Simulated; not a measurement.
# Si vacancy in SiO₂: how the atoms around it move

A Si vacancy in SiO₂, a crystal with space group P3₂21: neutral, in a supercell of 71 atoms. The atoms were relaxed with PBE.

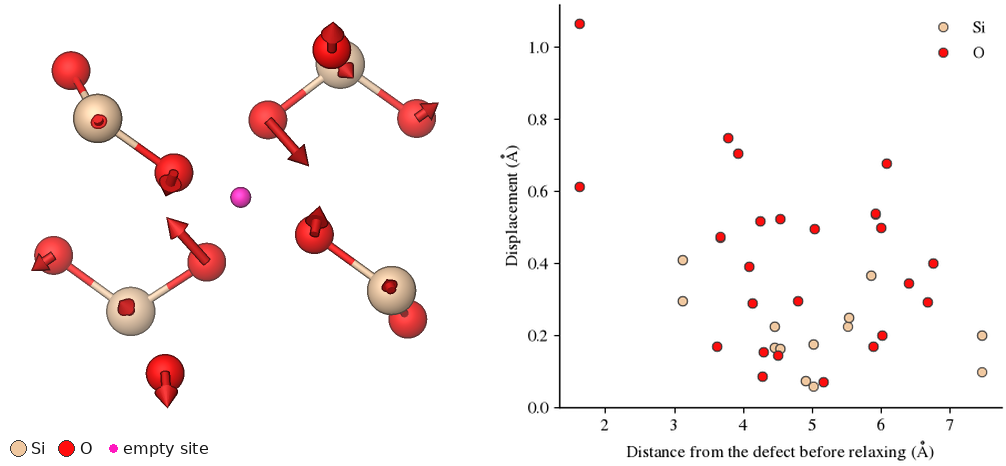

Left: the surroundings of the defect before relaxing, with arrows that show the displacements. Right: how far each atom moves.

The nearest neighbours of the empty site are four O. Their distance from it shrinks from 1.63 to 1.49 Å on average. They don't all do so alike: afterwards they lie between 1.43 and 1.54 Å away. Most of their motion is sideways: the closest two of them approach each other from 2.63 to 1.49 Å. The largest displacement is 1.07 Å; beyond 5.0 Å, half the shortest distance between a defect and its periodic image, no atom moves by more than 0.68 Å.

Cost of the run (relaxation of atoms, PBE, Si23O48, 71 atoms, k-mesh 1×1×1, cutoff 420 eV): 3.2 min of wall time on 4 threads of Arm Neoverse V1, shared host.
